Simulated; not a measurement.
# How the lattice of CsH takes up heat

CsH (space group Pm3̄m, No. 221), a = 3.639 Å. The phonons behind the curve were computed with LDA by density-functional perturbation theory on 4 × 4 × 4 wavevectors, at the computed lattice constants.

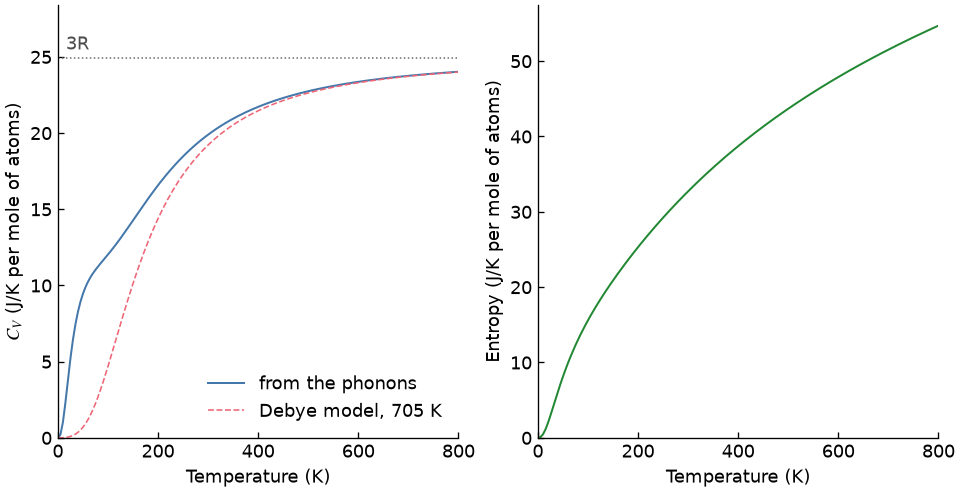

At 300 K the heat capacity is 19.9 J/K per mole of atoms, 80 % of the classical 3R = 24.9. It passes half of the classical value at 111 K. The highest phonon frequency is 722 cm⁻¹, which corresponds to 1039 K: far below that temperature the stiffest modes are hardly excited. The dashed line is a Debye model with 705 K, taken from the second moment of the spectrum. It departs most near 60 K, where it is 9.0 J/K lower than the sum over the computed modes. The vibrational entropy at 300 K is 32.4 J/K per mole of atoms. The calculation is harmonic and at constant volume, so a measured heat capacity at constant pressure lies somewhat higher at high temperature.

The run says nothing on whether this crystal structure is the stable one.

Measured cost: 37 s on 4 threads of Intel Xeon 6975P-C (Granite Rapids), shared host (DFPT phonons, LDA, CsH, 2 atoms, k-mesh 8×8×8, cutoff 420 eV, q-mesh 4×4×4).
